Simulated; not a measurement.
# Infrared lines of CdSe

Cadmoselite (CdSe, space group P6₃mc, No. 186); a = 4.322 Å and c = 7.064 Å. Zone-centre modes computed with PBE+D3(BJ) by linear response (a plane-wave cutoff of 420 eV and 9 × 9 × 4 k-points), at the computed lattice constants. Each line is drawn with a width of 4 cm⁻¹, chosen for the plot; the lines are those of transverse modes, and the longitudinal ones of polar modes lie higher.

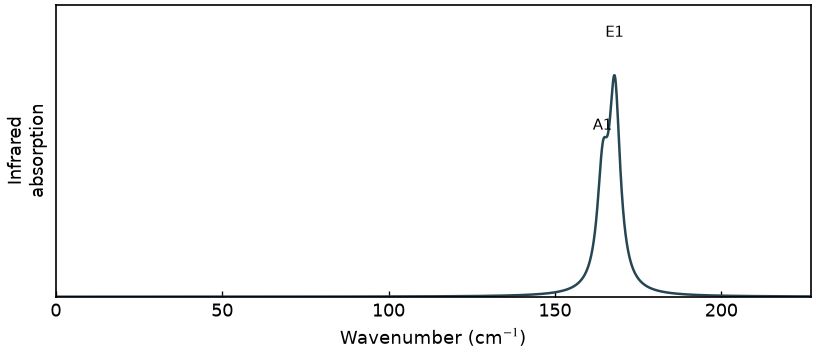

The primitive cell has four atoms, so there are 9 optical modes at the zone centre; they fall on six frequencies. In the infrared spectrum the E1 mode at 168.0 cm⁻¹ is the strongest.

| frequency (cm⁻¹) | modes | infrared (strongest = 100) |
| --- | --- | --- |
| 29.9 | 2 | 0 |
| 120.7 | 1 | 0 |
| 164.4 | 1 | 56 |
| 168.0 | 2 | 100 |
| 171.7 | 2 | 0 |
| 184.8 | 1 | 0 |

The run (DFPT phonons, PBE+D3(BJ), CdSe, 4 atoms, k-mesh 9×9×4, cutoff 420 eV) took 2 min on 8 threads of Intel Xeon at 2.70GHz, shared host.
